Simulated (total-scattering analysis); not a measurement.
# Heating spinel CoCr₂O₄: what happens to the pair distribution function

448 atoms of spinel CoCr₂O₄ were heated step by step at zero pressure. The method: classical molecular dynamics, Morse and Coulomb pair potential with partial charges (Pedone, Malavasi, Menziani, Cormack and Segre, J. Phys. Chem. B 110, 11780 (2006)). On the left stands the X-ray G(r) at three temperatures, each an average over 5.2 ps, on the right the mean square displacement along one direction. The runs at 1840 and 3260 K are left out, neither a sound crystal nor a full liquid.

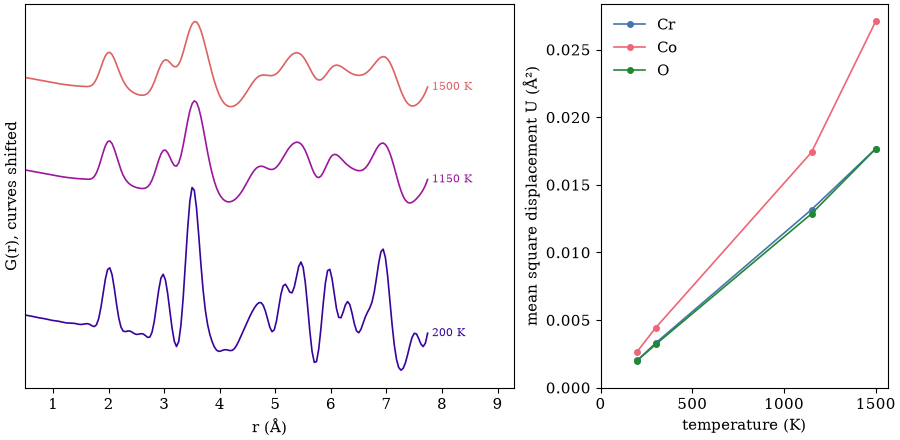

The peaks of G(r) are the distances between atoms; small ripples between them can come from the limited range of Q. Heating makes them wider and lower, since every atom swings further: U of O grows from 0.0020 Å² at 200 K to 0.018 Å² at 1500 K. Over that range T rises 7.5-fold and U between 8.8-fold (Cr) and 10.1-fold (Co), more than in proportion, since the vibrations aren't quite harmonic. The motion is classical, so U goes to zero with the temperature; real atoms keep their zero-point motion. None of the runs shown melted in its few picoseconds. A small perfect crystal without a surface can be heated well beyond its melting point before it melts.

Values given without a source come from calculations.

Run time: 2.2 min on 1 thread of Intel Xeon Platinum 8488C (Sapphire Rapids), shared host (LAMMPS, dynamics of 58121 steps in all, Cr2CoO4, 448 atoms).
